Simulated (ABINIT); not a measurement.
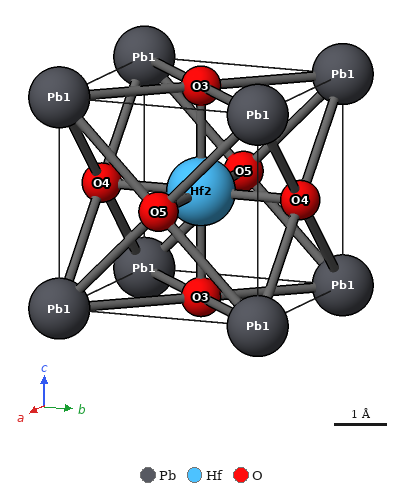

Fig. 1: The input geometry (ball-and-stick view of the cell of the calculation, seen slightly off an axis; atoms are numbered from 1 in the order of the input). An atom can appear more than once, as a periodic image.

# Run report: HfPbO3, dielectric calculation (part 1 of 3)

HfPbO3 (Pm-3m, 5 atoms in the cell), computed with Kohn-Sham DFT of a periodic cell, PBEsol, PseudoDojo NC SR PBEsol v0.4.1 standard, no spin polarisation (ABINIT 10.8.3).

The structure derives from a Materials Project entry.

**Input file**
```
ndtset 3

pp_dirpath "./"
pseudos "Pb.upf, Hf.upf, O.upf"

acell 4.155481 4.155481 4.155481 Angstrom
rprim
     1.0000000000     0.0000000000     0.0000000000
     0.0000000000     1.0000000000     0.0000000000
     0.0000000000     0.0000000000     1.0000000000
ntypat 3
znucl 82 72 8
natom 5
typat 1 2 3 3 3
xred
            0.0            0.0            0.0
            1/2            1/2            1/2
            1/2            1/2            0.0
            1/2            0.0            1/2
            0.0            1/2            1/2

ecut 36.0

ngkpt 4 4 4
nshiftk 1
shiftk 0.5 0.5 0.5

ixc -116133

nband 22
occopt 1

nstep 80
diemac 6.0

prteig 0
prtebands 0
prtwf 0
prtden 0
prtpot 0

kptopt1 1
tolvrs1 1.0e-15
prtwf1 1

iscf2 -3
rfelfd2 2
rfdir2 1 1 1
getwfk2 1
kptopt2 2
nqpt2 1
qpt2 0.0 0.0 0.0
tolwfr2 1.0e-18
prtwf2 1

rfelfd3 3
rfdir3 1 1 1
getwfk3 1
getddk3 2
kptopt3 2
nqpt3 1
qpt3 0.0 0.0 0.0
tolvrs3 1.0e-10
```

**File mrgddb.in**
```
merged_DDB
HfPbO3
2
runo_DS1_DDB
runo_DS3_DDB
```

**File anaddb.abi**
```
ddb_filepath "merged_DDB"
output_file "anaddb.abo"
outdata_prefix "ana"
asr 1
chneut 1
dipdip 1
dieflag 2
enunit 0
```

Machine: 1 thread of AMD EPYC (Zen 5), 32 GiB of memory available, shared host.

Run as:
```bash
abinit run.abi > log 2>&1
mrgddb < mrgddb.in > mrgddb.log 2>&1
anaddb anaddb.abi > anaddb.log 2>&1
```

**The program's output**
```
.Version 10.8.3 of ABINIT
 DATASET    1 : space group Pm -3 m (#221); Bravais cP (primitive cubic)
================================================================================
 Values of the parameters that define the memory need for DATASET  1.
     intxc =       0    ionmov =       0      iscf =       7    lmnmax =       8
     lnmax =       8     mgfft =      45  mpssoang =       4    mqgrid =    3001
     natom =       5  nloc_mem =       1    nspden =       1   nspinor =       1
    nsppol =       1      nsym =      48    n1xccc =    2501    ntypat =       3
    occopt =       1   xclevel =       2
       mpw =        5000          nfft =       91125          nkpt =           4
================================================================================
================================================================================

 DATASET    2 : space group Pm -3 m (#221); Bravais cP (primitive cubic)
================================================================================
 Values of the parameters that define the memory need for DATASET  2 (RF).
     intxc =       0      iscf =      -3    lmnmax =       8     lnmax =       8
     mgfft =      45  mpssoang =       4    mqgrid =    3001     natom =       5
  nloc_mem =       1    nspden =       1   nspinor =       1    nsppol =       1
      nsym =      48    n1xccc =    2501    ntypat =       3    occopt =       1
   xclevel =       2
      nfft =       91125          nkpt =          32
================================================================================
================================================================================

 DATASET    3 : space group Pm -3 m (#221); Bravais cP (primitive cubic)
================================================================================
 Values of the parameters that define the memory need for DATASET  3 (RF).
     intxc =       0      iscf =       7    lmnmax =       8     lnmax =       8
     mgfft =      45  mpssoang =       4    mqgrid =    3001     natom =       5
  nloc_mem =       1    nspden =       1   nspinor =       1    nsppol =       1
      nsym =      48    n1xccc =    2501    ntypat =       3    occopt =       1
   xclevel =       2
      nfft =       91125          nkpt =          32
================================================================================
================================================================================

--------------------------------------------------------------------------------
------------- Echo of variables that govern the present computation ------------
--------------------------------------------------------------------------------
 -outvars: echo values of preprocessed input variables --------
            acell      7.8527210114E+00  7.8527210114E+00  7.8527210114E+00 Bohr
              amu      2.07200000E+02  1.78490000E+02  1.59994000E+01
           diemac      6.00000000E+00
             ecut      3.60000000E+01 Hartree
           getddk1          0
           getddk2          0
           getddk3          2
           getwfk1          0
           getwfk2          1
           getwfk3          1
             iscf1          7
             iscf2         -3
             iscf3          7
              ixc     -116133
           jdtset        1    2    3
           kptopt1          1
           kptopt2          2
           kptopt3          2
         kptrlatt        4    0    0      0    4    0      0    0    4
          kptrlen      3.14108840E+01
            natom           5
            nband1         22
            nband2         22
            nband3         22
           ndtset           3
            ngfft          45      45      45
             nkpt1          4
             nkpt2         32
             nkpt3         32
             nqpt1          0
             nqpt2          1
             nqpt3          1
            nstep          80
             nsym          48
           ntypat           3
        optdriver1          0
        optdriver2          1
        optdriver3          1
           prtden           0
        prtebands           0
           prteig           0
            prtwf1          1
            prtwf2          1
            prtwf3          0
           rfelfd1          0
           rfelfd2          2
           rfelfd3          3
           shiftk      5.00000000E-01  5.00000000E-01  5.00000000E-01
          spgroup         221
           tolvrs1     1.00000000E-15
           tolvrs2     0.00000000E+00
           tolvrs3     1.00000000E-10
           tolwfr1     0.00000000E+00
           tolwfr2     1.00000000E-18
           tolwfr3     0.00000000E+00
            typat      1  2  3  3  3
           xangst      0.0000000000E+00  0.0000000000E+00  0.0000000000E+00
                       2.0777405000E+00  2.0777405000E+00  2.0777405000E+00
                       2.0777405000E+00  2.0777405000E+00  0.0000000000E+00
                       2.0777405000E+00  0.0000000000E+00  2.0777405000E+00
                       0.0000000000E+00  2.0777405000E+00  2.0777405000E+00
            xcart      0.0000000000E+00  0.0000000000E+00  0.0000000000E+00
                       3.9263605057E+00  3.9263605057E+00  3.9263605057E+00
                       3.9263605057E+00  3.9263605057E+00  0.0000000000E+00
                       3.9263605057E+00  0.0000000000E+00  3.9263605057E+00
                       0.0000000000E+00  3.9263605057E+00  3.9263605057E+00
             xred      0.0000000000E+00  0.0000000000E+00  0.0000000000E+00
                       5.0000000000E-01  5.0000000000E-01  5.0000000000E-01
                       5.0000000000E-01  5.0000000000E-01  0.0000000000E+00
                       5.0000000000E-01  0.0000000000E+00  5.0000000000E-01
                       0.0000000000E+00  5.0000000000E-01  5.0000000000E-01
            znucl       82.00000   72.00000    8.00000

================================================================================

 chkinp: Checking input parameters for consistency, jdtset=   1.

 chkinp: Checking input parameters for consistency, jdtset=   2.

 chkinp: Checking input parameters for consistency, jdtset=   3.

================================================================================
== DATASET  1 ==================================================================

--- !DatasetInfo
iteration_state: {dtset: 1, }
dimensions: {natom: 5, nkpt: 4, mband: 22, nsppol: 1, nspinor: 1, nspden: 1, mpw: 5000, }
cutoff_energies: {ecut:  36.0, pawecutdg:  -1.0, }
electrons: {nelect:   4.40000000E+01, charge:   0.00000000E+00, occopt:   1.00000000E+00, tsmear:   1.00000000E-02, }
meta: {optdriver: 0, ionmov: 0, optcell: 0, iscf: 7, paral_kgb: 0, }
...

 Real(R)+Recip(G) space primitive vectors, cartesian coordinates (Bohr,Bohr^-1):
 R(1)=  7.8527210  0.0000000  0.0000000  G(1)=  0.1273444  0.0000000  0.0000000
 R(2)=  0.0000000  7.8527210  0.0000000  G(2)=  0.0000000  0.1273444  0.0000000
 R(3)=  0.0000000  0.0000000  7.8527210  G(3)=  0.0000000  0.0000000  0.1273444
 Unit cell volume ucvol=  4.8423983E+02 bohr^3
 Angles (23,13,12)=  9.00000000E+01  9.00000000E+01  9.00000000E+01 degrees

 getcut: wavevector=  0.0000  0.0000  0.0000  ngfft=  45  45  45
         ecut(hartree)=     36.000   => boxcut(ratio)=   2.07451

--- Pseudopotential description ------------------------------------------------
- pspini: atom type   1  psp file is ./Pb.upf
  82.00000  14.00000  180301                  znucl, zion, pspdat
12 -116133 2 -1 1678                          pspcod,pspxc,lmax,lloc,mmax
     nproj     2     2     2     0

- pspini: atom type   2  psp file is ./Hf.upf
  72.00000  12.00000  180301                  znucl, zion, pspdat
12 -116133 3 -1 1656                          pspcod,pspxc,lmax,lloc,mmax
     nproj     2     2     2     2

- pspini: atom type   3  psp file is ./O.upf
   8.00000   6.00000  180301                  znucl, zion, pspdat
12 -116133 2 -1 936                           pspcod,pspxc,lmax,lloc,mmax
     nproj     2     2     1     0

   3.74021381E+03                                ecore*ucvol(ha*bohr**3)
--------------------------------------------------------------------------------

================================================================================

--- !BeginCycle
iteration_state: {dtset: 1, }
solver: {iscf: 7, nstep: 80, nline: 4, wfoptalg: 0, }
tolerances: {tolvrs: 1.00E-15, }
...

     iter   Etot(hartree)      deltaE(h)  residm     vres2
 ETOT  1  -175.22593742322    -1.752E+02 1.816E-01 3.582E+02
 ETOT  2  -176.24900958803    -1.023E+00 7.129E-02 4.431E+01
 ETOT  3  -176.30465190932    -5.564E-02 1.620E-02 6.509E+01
 ETOT  4  -176.26045682485     4.420E-02 1.453E-03 2.578E+02
 ETOT  5  -176.32964335542    -6.919E-02 4.788E-04 1.832E+00
 ETOT  6  -176.33032672408    -6.834E-04 3.029E-05 1.560E+00
 ETOT  7  -176.33069376792    -3.670E-04 8.601E-06 1.501E-01
 ETOT  8  -176.33072586864    -3.210E-05 2.862E-07 4.358E-02
 ETOT  9  -176.33073726164    -1.139E-05 1.504E-07 1.350E-03
 ETOT 10  -176.33073764224    -3.806E-07 4.292E-09 1.888E-05
 ETOT 11  -176.33073764808    -5.837E-09 1.762E-10 7.577E-07
 ETOT 12  -176.33073764833    -2.455E-10 1.606E-11 1.658E-08
 ETOT 13  -176.33073764834    -1.660E-11 1.492E-12 8.826E-09
 ETOT 14  -176.33073764834     3.411E-13 1.650E-13 3.801E-10
 ETOT 15  -176.33073764834    -2.785E-12 2.238E-14 2.404E-12
 ETOT 16  -176.33073764834    -3.979E-13 2.991E-15 7.957E-13
 ETOT 17  -176.33073764834     3.752E-12 3.324E-16 2.489E-13
 ETOT 18  -176.33073764835    -5.542E-12 4.216E-17 7.806E-15
 ETOT 19  -176.33073764834     5.571E-12 5.309E-18 6.371E-16

 At SCF step   19       vres2   =  6.37E-16 < tolvrs=  1.00E-15 =>converged.

 Cartesian components of stress tensor (hartree/bohr^3)
  sigma(1 1)=  2.24779977E-04  sigma(3 2)=  0.00000000E+00
  sigma(2 2)=  2.24779977E-04  sigma(3 1)=  0.00000000E+00
  sigma(3 3)=  2.24779977E-04  sigma(2 1)=  0.00000000E+00

--- !ResultsGS
iteration_state: {dtset: 1, }
comment   : Summary of ground state results
lattice_vectors:
- [  7.8527210,   0.0000000,   0.0000000, ]
- [  0.0000000,   7.8527210,   0.0000000, ]
- [  0.0000000,   0.0000000,   7.8527210, ]
lattice_lengths: [   7.85272,    7.85272,    7.85272, ]
lattice_angles: [ 90.000,  90.000,  90.000, ] # degrees, (23, 13, 12)
lattice_volume:   4.8423983E+02
convergence: {deltae:  5.571E-12, res2:  6.371E-16, residm:  5.309E-18, diffor: null, }
etotal    :  -1.76330738E+02
entropy   :   0.00000000E+00
fermie    :   1.70560561E-01
cartesian_stress_tensor: # hartree/bohr^3
- [  2.24779977E-04,   0.00000000E+00,   0.00000000E+00, ]
- [  0.00000000E+00,   2.24779977E-04,   0.00000000E+00, ]
- [  0.00000000E+00,   0.00000000E+00,   2.24779977E-04, ]
pressure_GPa:  -6.6133E+00
xred      :
- [  0.0000E+00,   0.0000E+00,   0.0000E+00, Pb]
- [  5.0000E-01,   5.0000E-01,   5.0000E-01, Hf]
- [  5.0000E-01,   5.0000E-01,   0.0000E+00,  O]
- [  5.0000E-01,   0.0000E+00,   5.0000E-01,  O]
- [  0.0000E+00,   5.0000E-01,   5.0000E-01,  O]
cartesian_forces: # hartree/bohr
- [ -0.00000000E+00,  -0.00000000E+00,  -0.00000000E+00, ]
- [ -0.00000000E+00,  -0.00000000E+00,  -0.00000000E+00, ]
- [ -0.00000000E+00,  -0.00000000E+00,  -0.00000000E+00, ]
- [ -0.00000000E+00,  -0.00000000E+00,  -0.00000000E+00, ]
- [ -0.00000000E+00,  -0.00000000E+00,  -0.00000000E+00, ]
force_length_stats: {min:   0.00000000E+00, max:   0.00000000E+00, mean:   0.00000000E+00, }
...

 Integrated electronic density in atomic spheres:
 ------------------------------------------------
 Atom  Sphere_radius  Integrated_density
    1        2.00000         10.04751661
    2        2.00000          8.34105090
    3        2.00000          6.17950116
    4        2.00000          6.17950116
    5        2.00000          6.17950116
================================================================================

 ----iterations are completed or convergence reached----

 Mean square residual over all n,k,spin=   13.376E-20; max=  53.093E-19
 reduced coordinates (array xred) for    5 atoms
       0.000000000000      0.000000000000      0.000000000000
       0.500000000000      0.500000000000      0.500000000000
       0.500000000000      0.500000000000      0.000000000000
       0.500000000000      0.000000000000      0.500000000000
       0.000000000000      0.500000000000      0.500000000000
 rms dE/dt=  0.0000E+00; max dE/dt=  0.0000E+00; dE/dt below (all hartree)
    1       0.000000000000      0.000000000000      0.000000000000
    2       0.000000000000      0.000000000000      0.000000000000
    3       0.000000000000      0.000000000000      0.000000000000
    4       0.000000000000      0.000000000000      0.000000000000
    5       0.000000000000      0.000000000000      0.000000000000

 cartesian coordinates (angstrom) at end:
    1      0.00000000000000     0.00000000000000     0.00000000000000
    2      2.07774050000000     2.07774050000000     2.07774050000000
    3      2.07774050000000     2.07774050000000     0.00000000000000
    4      2.07774050000000     0.00000000000000     2.07774050000000
    5      0.00000000000000     2.07774050000000     2.07774050000000

 cartesian forces (hartree/bohr) at end:
    1     -0.00000000000000    -0.00000000000000    -0.00000000000000
    2     -0.00000000000000    -0.00000000000000    -0.00000000000000
    3     -0.00000000000000    -0.00000000000000    -0.00000000000000
    4     -0.00000000000000    -0.00000000000000    -0.00000000000000
    5     -0.00000000000000    -0.00000000000000    -0.00000000000000
 frms,max,avg= 0.0000000E+00 0.0000000E+00   0.000E+00  0.000E+00  0.000E+00 h/b

 cartesian forces (eV/Angstrom) at end:
    1     -0.00000000000000    -0.00000000000000    -0.00000000000000
    2     -0.00000000000000    -0.00000000000000    -0.00000000000000
    3     -0.00000000000000    -0.00000000000000    -0.00000000000000
    4     -0.00000000000000    -0.00000000000000    -0.00000000000000
    5     -0.00000000000000    -0.00000000000000    -0.00000000000000
 frms,max,avg= 0.0000000E+00 0.0000000E+00   0.000E+00  0.000E+00  0.000E+00 e/A
 length scales=  7.852721011413  7.852721011413  7.852721011413 bohr
              =  4.155481000000  4.155481000000  4.155481000000 angstroms
 Fermi (or HOMO) energy (hartree) =   0.17056   Average Vxc (hartree)=  -0.42371
 Eigenvalues (hartree) for nkpt=   4  k points:
 kpt#   1, nband= 22, wtk=  0.12500, kpt=  0.1250  0.1250  0.1250 (reduced coord)
  -2.02285   -0.87612   -0.87609   -0.87609   -0.43753   -0.41624   -0.41624   -0.39633
  -0.39633   -0.39600   -0.39035   -0.39035   -0.06470    0.07619    0.07619    0.09005
   0.12471    0.12471    0.14556    0.14575    0.14575    0.14602
 prteigrs : prtvol=0 or 1, do not print more k-points.

--- !EnergyTerms
iteration_state     : {dtset: 1, }
comment             : Components of total free energy in Hartree
kinetic             :  8.19623984816672E+01
hartree             :  3.06730758058335E+01
xc                  : -4.63410238692484E+01
Ewald energy        : -1.27434682339648E+02
psp_core            :  7.72388723787686E+00
local_psp           : -1.03435516675080E+02
non_local_psp       : -1.94788762897425E+01
total_energy        : -1.76330737648341E+02
total_energy_eV     : -4.79820380918774E+03
band_energy         : -1.39950649482286E+01
...

 Cartesian components of stress tensor (hartree/bohr^3)
  sigma(1 1)=  2.24779977E-04  sigma(3 2)=  0.00000000E+00
  sigma(2 2)=  2.24779977E-04  sigma(3 1)=  0.00000000E+00
  sigma(3 3)=  2.24779977E-04  sigma(2 1)=  0.00000000E+00

-Cartesian components of stress tensor (GPa)         [Pressure= -6.6133E+00 GPa]
- sigma(1 1)=  6.61325525E+00  sigma(3 2)=  0.00000000E+00
- sigma(2 2)=  6.61325525E+00  sigma(3 1)=  0.00000000E+00
- sigma(3 3)=  6.61325525E+00  sigma(2 1)=  0.00000000E+00

================================================================================
== DATASET  2 ==================================================================

--- !DatasetInfo
iteration_state: {dtset: 2, }
dimensions: {natom: 5, nkpt: 32, mband: 22, nsppol: 1, nspinor: 1, nspden: 1, mpw: 5000, }
cutoff_energies: {ecut:  36.0, pawecutdg:  -1.0, }
electrons: {nelect:   4.40000000E+01, charge:   0.00000000E+00, occopt:   1.00000000E+00, tsmear:   1.00000000E-02, }
meta: {optdriver: 1, rfelfd: 2, }
...

 mkfilename : getwfk/=0, take file _WFK from output of DATASET   1.

 Real(R)+Recip(G) space primitive vectors, cartesian coordinates (Bohr,Bohr^-1):
 R(1)=  7.8527210  0.0000000  0.0000000  G(1)=  0.1273444  0.0000000  0.0000000
 R(2)=  0.0000000  7.8527210  0.0000000  G(2)=  0.0000000  0.1273444  0.0000000
 R(3)=  0.0000000  0.0000000  7.8527210  G(3)=  0.0000000  0.0000000  0.1273444
 Unit cell volume ucvol=  4.8423983E+02 bohr^3
 Angles (23,13,12)=  9.00000000E+01  9.00000000E+01  9.00000000E+01 degrees
 setup1 : take into account q-point for computing boxcut.
```

Cost: the ABINIT run behind this (5 atoms in its input) needed 7.5 min (wall time) on one thread of AMD EPYC 9R45 (Zen 5). The machine was shared with other jobs.
